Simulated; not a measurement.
# YVO4: properties at the relaxed cell, part 2 of 4

Aim: for YVO4, see whether it has a gap, which orbitals make up the states near it and how charge is shared, get the carriers' masses, compute the optical spectrum and repeat the electronic structure at other levels of theory.

DFT PBE, scalar-relativistic, plane waves, PAW. The steps go on from the part before. Steps at another level of theory say so in their titles or inputs.

**4. Levels beside the edges**

input.yaml reads:

```yaml
crystal:
  lattice:
    - [-3.5944756802, 3.5944756802, 3.1565190969]
    - [3.5944756802, -3.5944756802, 3.1565190969]
    - [3.5944756802, 3.5944756802, -3.1565190969]
  atoms:
    - { symbol: "Y", position: [0.0, 0.0, 0.0] }
    - { symbol: "Y", position: [0.75, 0.25, 0.5] }
    - { symbol: V, position: [0.5, 0.5, 0.0] }
    - { symbol: V, position: [0.25, 0.75, 0.5] }
    - { symbol: O, position: [0.5102464193, 0.3261958069, 0.1840506124] }
    - { symbol: O, position: [0.0761958069, 0.3921451945, 0.3159493876] }
    - { symbol: O, position: [0.1421451945, 0.3261958069, 0.8159493876] }
    - { symbol: O, position: [0.0761958069, 0.7602464193, 0.6840506124] }
    - { symbol: O, position: [0.2397535807, 0.9238041931, 0.3159493876] }
    - { symbol: O, position: [0.6738041931, 0.4897535807, 0.8159493876] }
    - { symbol: O, position: [0.6078548055, 0.9238041931, 0.6840506124] }
    - { symbol: O, position: [0.6738041931, 0.8578548055, 0.1840506124] }
basis:
  ecutwfc: 420
kpoints:
  mp_grid: { grid: [6, 6, 6] }
hamiltonian:
  xc: pbe
scf:
  occupations: { method: gaussian, width: 0.02 }
output:
  forces: false
  stress: false
  eigenvalues: true
  eigenstates:
    kpoints:
      - [0.072917, 0.072917, -0.072917]
      - [0.061475429, 0.084358571, -0.061475429]
      - [0.084358571, 0.061475429, -0.084358571]
      - [0.084358571, 0.061475429, -0.061475429]
      - [0.061475429, 0.084358571, -0.084358571]
      - [0.082964512, 0.082964512, -0.082964512]
      - [0.062869488, 0.062869488, -0.062869488]
      - [0.072917, 0.072917, -0.056736174]
      - [0.072917, 0.072917, -0.089097826]
      - [0.071931251, 0.088112077, -0.071931251]
      - [0.073902749, 0.057721923, -0.073902749]
      - [0.088112077, 0.071931251, -0.071931251]
      - [0.057721923, 0.073902749, -0.073902749]
      - [0.078717934, 0.078717934, -0.065506345]
      - [0.067116066, 0.067116066, -0.080327655]
      - [0.0, 0.0, 0.0]
      - [-0.011441571, 0.011441571, 0.011441571]
      - [0.011441571, -0.011441571, -0.011441571]
      - [0.011441571, -0.011441571, 0.011441571]
      - [-0.011441571, 0.011441571, -0.011441571]
      - [0.010047512, 0.010047512, -0.010047512]
      - [-0.010047512, -0.010047512, 0.010047512]
      - [0.0, 0.0, 0.016180826]
      - [0.0, 0.0, -0.016180826]
      - [-0.000985749, 0.015195077, 0.000985749]
      - [0.000985749, -0.015195077, -0.000985749]
      - [0.015195077, -0.000985749, 0.000985749]
      - [-0.015195077, 0.000985749, -0.000985749]
      - [0.005800934, 0.005800934, 0.007410655]
      - [-0.005800934, -0.005800934, -0.007410655]
    e_range: [-4.40244, 4.40244]
checkpoint:
  read: start.run
  write: ck
  compress: false
  write_wavefunctions: false
  write_every: 100000
```

The run is started by

```console
$ dft run input.yaml --threads 4 --pin off --max-ram 10240MiB --backend cpu --events-out ev --progress --plain --runs-dir out
```

Log:

```text
[... 32 lines left out ...]
SCF 1 converged in 2 iterations: F = -18078.478280 eV  dr2 = 6.01e-8
NSCF: frozen V_eff on 30 k-points
SCF converged after 2 iterations
Free energy (F): -18078.478280 eV
Harris-Foulkes:  -18078.478280 eV  (|F-HF|=3.73e-8)
Internal energy: -18078.478280 eV  (E = F + TS)
E sigma→0 (E₀):  -18078.478280 eV
Fermi energy:    7.494941 eV
--- Per-component energies (eV) ---
  E_band       = -877.128071
  E_kinetic    = 2681.448370
  E_local      = -7384.583051  (includes V_loc(G=0)·N_el)
  E_nonlocal   = 379.516399
  E_hartree    = 2853.584952
  E_xc         = -1199.627417
  E_vxc        = -1483.870766  (∫ρ·V_xc dr)
  E_paw        = -9133.716000  (= ΣΔE_a)
  E_vpaw       = -776.819126  (= ΣTr[D̂ρ^β])
  E_aug_tail   = 0.020155  (compensation charges beyond the density's cutoff)
  E_ewald      = -6275.121688
  E_smearing   = -0.000000  (= −TS)
  E_closure    = -0.000000  (closes the sum)
  Σ components = -18078.478280   (vs F -18078.478280, Δ=0.00e0)
--- Band table (eV; the first three rows and the last of 30) ---
  k-point 0: bands = ["-57.5356", "-57.5351", "-33.8370", "-33.8158", "-31.6006", "-31.6005", "-31.4295", "-31.4295", "-31.4251", "-31.4251", "-14.2306", "-14.2306", "-14.1051", "-13.9842", "-13.8655", "-13.8655", "-10.6949", "-10.0645", "-9.7237", "-9.7110", "-9.7110", "-9.4471", "-9.4134", "-9.4134", "1.9661", "2.3793", "2.5470", "2.6211", "2.8235", "2.8235", "3.1908", "3.2917", "3.2917", "3.4889", "3.4889", "3.5804", "3.7114", "4.2675", "4.3109", "4.5075", "4.8158", "4.8158", "5.6219", "5.6264", "5.6264", "5.6550", "5.6550", "6.0433", "8.9466", "9.6088", "9.8331", "9.8855", "10.2242", "11.2880", "11.3824", "11.3824", "11.8478", "11.8478", "12.3658", "13.0560"]
  k-point 1: bands = ["-57.5355", "-57.5351", "-33.8356", "-33.8173", "-31.6006", "-31.6006", "-31.4292", "-31.4292", "-31.4254", "-31.4254", "-14.2442", "-14.2121", "-14.0581", "-14.0389", "-13.8984", "-13.8415", "-10.6054", "-10.0483", "-9.8274", "-9.7360", "-9.5694", "-9.5678", "-9.4920", "-9.3308", "2.0258", "2.3960", "2.5534", "2.5808", "2.7829", "2.9441", "3.0621", "3.2228", "3.2516", "3.3627", "3.5434", "3.8020", "3.8652", "4.2569", "4.3327", "4.6174", "4.8168", "4.8760", "5.4791", "5.4945", "5.5663", "5.5971", "5.6661", "5.9860", "9.0630", "9.6105", "9.7832", "9.9242", "10.2673", "11.1991", "11.2396", "11.3260", "11.5813", "11.7357", "12.6433", "13.0865"]
  k-point 2: bands = ["-57.5354", "-57.5352", "-33.8317", "-33.8212", "-31.6007", "-31.6006", "-31.4284", "-31.4284", "-31.4262", "-31.4262", "-14.2430", "-14.1583", "-14.1287", "-13.9800", "-13.9681", "-13.8376", "-10.3698", "-10.0092", "-9.8650", "-9.7991", "-9.7095", "-9.7002", "-9.4271", "-9.2940", "2.1928", "2.4286", "2.5335", "2.5714", "2.6929", "2.7843", "3.0933", "3.1156", "3.2204", "3.5574", "3.6330", "3.9992", "4.0477", "4.1112", "4.4683", "4.7920", "4.8397", "5.0535", "5.2171", "5.2829", "5.3690", "5.4659", "5.6638", "5.8339", "9.3508", "9.6284", "9.6859", "9.9450", "10.4174", "10.9967", "11.0081", "11.1240", "11.1866", "11.4685", "13.0943", "13.2174"]
  k-point 29: bands = ["-57.5353", "-57.5353", "-33.8264", "-33.8264", "-31.6006", "-31.6006", "-31.4302", "-31.4302", "-31.4245", "-31.4245", "-14.2500", "-14.2500", "-14.0496", "-14.0496", "-13.8499", "-13.8499", "-10.3730", "-10.3730", "-9.6740", "-9.6740", "-9.5910", "-9.5910", "-9.4500", "-9.4500", "2.2993", "2.2993", "2.6040", "2.6040", "2.6253", "2.6253", "3.5040", "3.5040", "3.6208", "3.6208", "3.8995", "3.8995", "3.9377", "3.9377", "4.1636", "4.1636", "5.0417", "5.0417", "5.1660", "5.1660", "5.2503", "5.2503", "5.4760", "5.4760", "9.6474", "9.6474", "9.9246", "9.9246", "10.7469", "10.7469", "11.1896", "11.1896", "11.8330", "11.8330", "12.9973", "12.9973"]
```

Wall time 5.8 s (4 threads of Intel Xeon Platinum 8223CL at 3.00GHz (Skylake/Cascade Lake), shared host); peak memory 0.72 GiB.

The search puts the valence top at k = (0.073, 0.073, -0.073) and the conduction bottom at (0.000, 0.000, 0.000), 2.90 eV apart.

Curvature masses (electron masses; step 0.02 1/Å; n/a where the band is flat or the point is no extremum):

```csv
carrier,band,x,y,z,[110],[101],[011],[111]
hole,48,3.16,3.16,15.43,3.19,5.27,5.27,4.30
electron,49,1.32,1.32,0.94,1.32,1.09,1.09,1.16
```

**5. Optical spectrum**

input.yaml reads:

```yaml
crystal:
  lattice:
    - [-3.5944756802, 3.5944756802, 3.1565190969]
    - [3.5944756802, -3.5944756802, 3.1565190969]
    - [3.5944756802, 3.5944756802, -3.1565190969]
  atoms:
    - { symbol: "Y", position: [0.0, 0.0, 0.0] }
    - { symbol: "Y", position: [0.75, 0.25, 0.5] }
    - { symbol: V, position: [0.5, 0.5, 0.0] }
    - { symbol: V, position: [0.25, 0.75, 0.5] }
    - { symbol: O, position: [0.5102464193, 0.3261958069, 0.1840506124] }
    - { symbol: O, position: [0.0761958069, 0.3921451945, 0.3159493876] }
    - { symbol: O, position: [0.1421451945, 0.3261958069, 0.8159493876] }
    - { symbol: O, position: [0.0761958069, 0.7602464193, 0.6840506124] }
    - { symbol: O, position: [0.2397535807, 0.9238041931, 0.3159493876] }
    - { symbol: O, position: [0.6738041931, 0.4897535807, 0.8159493876] }
    - { symbol: O, position: [0.6078548055, 0.9238041931, 0.6840506124] }
    - { symbol: O, position: [0.6738041931, 0.8578548055, 0.1840506124] }
basis:
  ecutwfc: 420
kpoints:
  mp_grid: { grid: [6, 6, 6] }
hamiltonian:
  xc: pbe
scf:
  occupations: { method: gaussian, width: 0.02 }
  n_extra_bands: 48
output:
  forces: false
  stress: false
  eigenvalues: true
  optics: { e_range: [0, 14], sigma: 0.1, nscf_kmesh: { grid: [9, 9, 9] } }
checkpoint:
  read: start.run
  write: ck
  compress: false
  write_wavefunctions: false
  write_every: 100000
```

The run is started by

```console
$ dft run input.yaml --threads 4 --pin off --max-ram 10240MiB --backend cpu --events-out ev --progress --plain --runs-dir out
```

Log:

```text
Warning: checkpoint.read: basis.xc_grid differs: saved 2, current 1 (points along each axis for each point of the dense box; where the key is left out runs that use forces, runs that use the stress, dielectric runs by a finite field, finite-displacement phonons, runs of phonons.displacement_patterns under a GGA or a meta-GGA, phonons by method: dfpt, dielectric runs by the response, runs on support functions, runs on PAW files under a meta-GGA or a hybrid on one, runs at kind: all_electron or under a hybrid on a GGA, runs under a text's formulas of a gradient, and runs on PAW files that evaluate rPW86 or Becke's exchange or LYP's correlation can take a finer level, which can go by the root key accuracy; a number is taken as typed: the saved number, typed, holds this deck to the state's level, where the deck is accepted there); the SCF iterates at this deck's level from the saved density; a trajectory continued from that state goes on on another energy surface; basis.xc_grid: 2, typed and accepted, keeps it on the saved one
Warning: RAYON_NUM_THREADS=4 ignored (pool sized by the plan → 4); use --threads N
scf.n_extra_bands = 48 over 48 filled bands (N_el = 96.0): the run solves 96 bands
Engine: dft, x86_64-unknown-linux-gnu
Pseudopotentials: kind: paw
Pseudopotential: Y, paw, valence charge 11, recommended cutoff 420 eV (normal), Y.paw
Pseudopotential: V, paw, valence charge 13, recommended cutoff 420 eV (normal), V.paw
Pseudopotential: O, paw, valence charge 6, recommended cutoff 420 eV (normal), O.paw
Functional definition: PBE
  parameter kappa = 0.804
  parameter beta = 0.06672455060314922
  exchange = pbe_x(kappa = kappa, mu = beta*pi^2/3)
  correlation = pbe_c(beta = beta)
Crystal: 12 atoms, lattice volume = 163.132 Å³
Basis set: ecut = 420 eV, 3131 PW (Γ)
Bands: 96, of which v1, the nominal top of the filled ones, is band 48 counted from 1 (47 counted from 0)
Symmetry: 16 space group operations
Space group: I41/amd (ITA 141), of the structure as read, at distance tolerance 5.5e-5 Å
k-points: 30 of 216
Non-local potential: Y, projectors of the file, l = 0: 3, l = 1: 2, l = 2: 2, l = 3: 1
Non-local potential: V, projectors of the file, l = 0: 3, l = 1: 2, l = 2: 3, l = 3: 1
Non-local potential: O, projectors of the file, l = 0: 2, l = 1: 2, l = 2: 1
PAW form: soft (Blöchl's): semilocal exchange-correlation on the pseudo side does not see the compensation charge
PAW one-centre angular grid: Y, 590 points (default); XC on 64 Gauss nodes
PAW one-centre angular grid: V, 590 points (default); XC on 64 Gauss nodes
PAW one-centre angular grid: O, 110 points (default); XC on 64 Gauss nodes
Initial density: read from a saved state, or passed on in memory by an earlier SCF of this step, an earlier step, the calling program or the single point that the run made first
Initial wavefunctions: pseudopotential atomic-orbital guess
Functional: x = pbe(κ = 0.804, μ = 0.2195149727645171), c = pbe(β = 0.06672455060314922)
iter 1 solved again at ethr=7.62e-8 eV; its pass at ethr=3.10e-3 eV (dr2=7.31e-5 eV) is discarded
SCF iter   1: F=—  HF=-18078.478278 eV  |F-HF|=—  |Δ(HF+E_count)|=         —  Δρ=7.10e-6  dr2=8.59e-8  ethr=7.62e-8  ⟨swp⟩=7.6  Hψ=20333  notcnv=0  defer=2
preconditioner: auto → Resta (q_TF=auto, 2.498 Å⁻¹)  ε∞=2.6  [insulator: Δε(μ)=2.903 eV  Ē_g=19.917 eV  σ=0.020 eV  W_gap=1.00  n_scr=46 (ndim 8)  ℏωp=25.3 eV  f_vac=0.080  D(μ)=0.00/eV (n_scr^D=0)  ε∞_Penn≈2.6]
SCF iter   2: F=—  HF=-18078.478280 eV  |F-HF|=—  |Δ(HF+E_count)|=   1.47e-6  Δρ=8.19e-6  dr2=1.23e-7  ethr=8.95e-11  ⟨swp⟩=2.3  Hψ=4373  notcnv=0
SCF iter   3: F=—  HF=-18078.478280 eV  |F-HF|=—  |Δ(HF+E_count)|=   9.94e-9  Δρ=2.83e-6  dr2=1.54e-8  ethr=8.95e-11  ⟨swp⟩=1.2  Hψ=2699  notcnv=0
SCF iter   4: F=—  HF=-18078.478280 eV  |F-HF|=—  |Δ(HF+E_count)|=   8.89e-9  Δρ=7.72e-7  dr2=1.14e-9  ethr=1.60e-11  ⟨swp⟩=2.0  Hψ=2971  notcnv=0
SCF iter   5: F=—  HF=-18078.478280 eV  |F-HF|=—  |Δ(HF+E_count)|=  8.00e-10  Δρ=2.81e-7  dr2=1.95e-10  ethr=1.19e-12  ⟨swp⟩=2.0  Hψ=3290  notcnv=0
SCF iter   6: F=-18078.478280 eV  HF=-18078.478280 eV  |F-HF|=3.64e-12  |Δ(HF+E_count)|=  1.02e-10  Δρ=6.50e-8  dr2=4.01e-12  ethr=1.00e-12  ⟨swp⟩=4.5  Hψ=8642  notcnv=0
SCF 1 converged in 6 iterations: F = -18078.478280 eV  dr2 = 4.01e-12
NSCF: frozen V_eff on 75 k-points
Optics k sum: 0 of 75 k-points
[...]
NSCF: frozen V_eff on 1 k-points
NSCF: frozen V_eff on 1 k-points
NSCF: frozen V_eff on 1 k-points
NSCF: frozen V_eff on 1 k-points
NSCF: frozen V_eff on 1 k-points
SCF converged after 6 iterations
Free energy (F): -18078.478280 eV
Harris-Foulkes:  -18078.478280 eV  (|F-HF|=3.64e-12)
Internal energy: -18078.478280 eV  (E = F + TS)
E sigma→0 (E₀):  -18078.478280 eV
Fermi energy:    7.494975 eV
--- Per-component energies (eV) ---
  E_band       = -877.124561
  E_kinetic    = 2681.449308
  E_local      = -7384.576845  (includes V_loc(G=0)·N_el)
  E_nonlocal   = 379.515738
  E_hartree    = 2853.578186
  E_xc         = -1199.627975
  E_vxc        = -1483.871477  (∫ρ·V_xc dr)
  E_paw        = -9133.715160  (= ΣΔE_a)
  E_vpaw       = -776.817797  (= ΣTr[D̂ρ^β])
  E_aug_tail   = 0.020155  (compensation charges beyond the density's cutoff)
  E_ewald      = -6275.121688
  E_smearing   = -0.000000  (= −TS)
  E_closure    = -0.000000  (closes the sum)
  Σ components = -18078.478280   (vs F -18078.478280, Δ=0.00e0)
--- Band table (eV; the first three rows and the last of 30) ---
  k-point 0: bands = ["-57.5354", "-57.5349", "-33.8369", "-33.8158", "-31.6005", "-31.6004", "-31.4294", "-31.4294", "-31.4250", "-31.4250", "-14.2305", "-14.2305", "-14.1051", "-13.9841", "-13.8654", "-13.8654", "-10.6949", "-10.0645", "-9.7237", "-9.7110", "-9.7110", "-9.4471", "-9.4134", "-9.4134", "1.9661", "2.3793", "2.5470", "2.6211", "2.8235", "2.8235", "3.1908", "3.2917", "3.2917", "3.4889", "3.4889", "3.5804", "3.7114", "4.2675", "4.3110", "4.5075", "4.8158", "4.8158", "5.6219", "5.6264", "5.6264", "5.6550", "5.6550", "6.0433", "8.9467", "9.6089", "9.8332", "9.8856", "10.2243", "11.2881", "11.3825", "11.3825", "11.8479", "11.8479", "12.3659", "13.0560", "13.1358", "13.1358", "13.4632", "13.9827", "14.1987", "14.4375", "14.4375", "15.1619", "15.9431", "17.7695", "17.7695", "17.9430", "17.9430", "19.0738", "19.4783", "19.6224", "19.6224", "20.1194", "20.2989", "20.6166", "22.0320", "22.6137", "22.6714", "23.1745", "23.3861", "23.3861", "24.9305", "24.9305", "25.4071", "25.7114", "25.7329", "26.8631", "27.0852", "27.0852", "27.1072", "28.5790"]
  k-point 1: bands = ["-57.5354", "-57.5350", "-33.8355", "-33.8172", "-31.6005", "-31.6005", "-31.4291", "-31.4291", "-31.4253", "-31.4253", "-14.2442", "-14.2120", "-14.0580", "-14.0388", "-13.8984", "-13.8414", "-10.6054", "-10.0483", "-9.8274", "-9.7360", "-9.5694", "-9.5678", "-9.4920", "-9.3308", "2.0258", "2.3960", "2.5534", "2.5808", "2.7830", "2.9441", "3.0621", "3.2228", "3.2516", "3.3627", "3.5434", "3.8020", "3.8653", "4.2569", "4.3327", "4.6175", "4.8168", "4.8760", "5.4791", "5.4945", "5.5663", "5.5971", "5.6661", "5.9860", "9.0631", "9.6106", "9.7833", "9.9243", "10.2674", "11.1992", "11.2397", "11.3261", "11.5813", "11.7358", "12.6433", "13.0865", "13.1895", "13.2301", "13.4184", "13.9470", "14.3107", "14.3605", "14.5206", "15.3152", "16.0407", "17.1728", "17.7887", "17.9818", "18.1426", "19.0112", "19.0377", "19.3753", "20.1541", "20.4342", "20.7799", "21.1555", "21.2333", "22.8772", "22.8892", "22.9124", "23.5536", "24.3267", "24.4216", "25.0203", "25.4984", "25.5736", "25.8209", "26.1822", "26.8315", "27.0972", "27.2549", "27.4000"]
  k-point 2: bands = ["-57.5353", "-57.5351", "-33.8317", "-33.8211", "-31.6005", "-31.6005", "-31.4283", "-31.4283", "-31.4261", "-31.4260", "-14.2430", "-14.1583", "-14.1287", "-13.9800", "-13.9680", "-13.8376", "-10.3698", "-10.0092", "-9.8650", "-9.7991", "-9.7095", "-9.7002", "-9.4271", "-9.2939", "2.1928", "2.4286", "2.5336", "2.5715", "2.6929", "2.7843", "3.0934", "3.1157", "3.2204", "3.5574", "3.6331", "3.9993", "4.0477", "4.1113", "4.4683", "4.7920", "4.8397", "5.0535", "5.2171", "5.2829", "5.3690", "5.4659", "5.6638", "5.8339", "9.3509", "9.6285", "9.6860", "9.9451", "10.4174", "10.9967", "11.0082", "11.1240", "11.1867", "11.4686", "13.0943", "13.2175", "13.2819", "13.4021", "13.6141", "13.8078", "14.0617", "14.6402", "14.7052", "15.6105", "16.0554", "16.1157", "17.6734", "18.1556", "18.5050", "18.7758", "18.9125", "19.8134", "20.2438", "20.5039", "20.9980", "21.4423", "22.1860", "22.4860", "23.4233", "23.4952", "23.7438", "23.9550", "24.2014", "24.3727", "25.0834", "25.5395", "25.7348", "26.4092", "26.9826", "27.0623", "27.3200", "27.3219"]
  k-point 29: bands = ["-57.5352", "-57.5352", "-33.8264", "-33.8264", "-31.6004", "-31.6004", "-31.4300", "-31.4300", "-31.4244", "-31.4244", "-14.2499", "-14.2499", "-14.0495", "-14.0495", "-13.8498", "-13.8498", "-10.3730", "-10.3730", "-9.6740", "-9.6740", "-9.5910", "-9.5910", "-9.4500", "-9.4500", "2.2994", "2.2994", "2.6040", "2.6040", "2.6253", "2.6253", "3.5040", "3.5040", "3.6208", "3.6208", "3.8995", "3.8995", "3.9377", "3.9377", "4.1636", "4.1636", "5.0417", "5.0417", "5.1660", "5.1660", "5.2503", "5.2503", "5.4760", "5.4760", "9.6475", "9.6475", "9.9246", "9.9246", "10.7470", "10.7470", "11.1897", "11.1897", "11.8331", "11.8331", "12.9973", "12.9973", "13.2955", "13.2955", "13.5777", "13.5777", "14.0213", "14.0213", "15.6507", "15.6507", "16.1785", "16.1785", "17.0100", "17.0100", "17.9273", "17.9273", "19.4824", "19.4824", "20.3588", "20.3588", "22.4722", "22.4722", "22.9788", "22.9788", "23.0818", "23.0818", "23.8118", "23.8118", "24.8873", "24.8873", "26.2238", "26.2238", "26.5498", "26.5498", "26.6271", "26.6271", "26.9223", "26.9223"]
```

It took 80 s on 4 threads of Intel Xeon Platinum 8223CL at 3.00GHz (Skylake/Cascade Lake), shared host; peak memory 4 GiB.

This is the independent-particle response: no local fields and no excitons. The solved bands cover transitions up to 12.0 eV in what follows. Bands above them add 0.15 to ε₁ at zero energy, put in as a constant. From optics.tsv, light polarised along z:

```csv
E (eV),ε₁,ε₂
0.4,5.64,0.00
0.8,5.71,0.00
1.2,5.82,0.00
1.6,6.00,0.00
2.0,6.26,0.00
2.4,6.66,0.00
2.8,7.30,0.00
3.2,8.74,0.04
3.6,11.12,1.97
4.0,6.20,10.51
4.4,3.92,3.33
4.8,4.99,2.36
5.2,7.59,2.64
5.6,9.17,6.93
6.0,7.02,12.56
6.4,3.01,14.23
6.8,-2.29,5.21
7.2,-0.67,3.67
7.6,1.36,3.93
8.0,2.19,4.89
8.4,0.89,6.60
8.8,-1.48,6.73
9.2,-2.75,3.40
9.6,-1.19,2.44
10.0,-1.61,2.19
10.4,-0.48,1.73
10.8,-0.92,2.34
11.2,-0.82,1.58
11.6,-0.84,1.54
12.0,-0.67,0.82
```

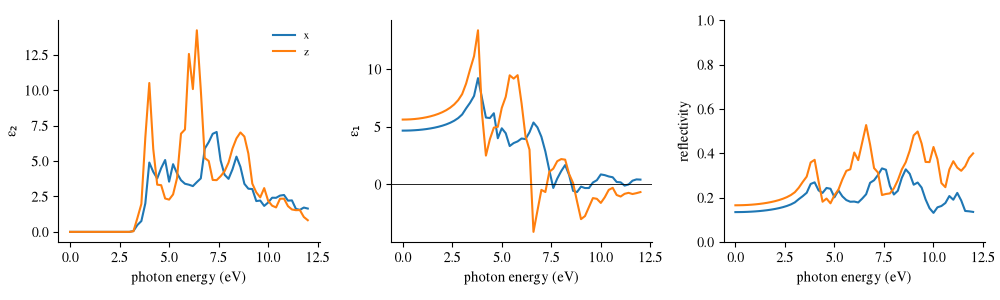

Imaginary and real parts of the dielectric function and the reflectivity at normal incidence, by polarisation.

(Continued in part 3 of 4.)
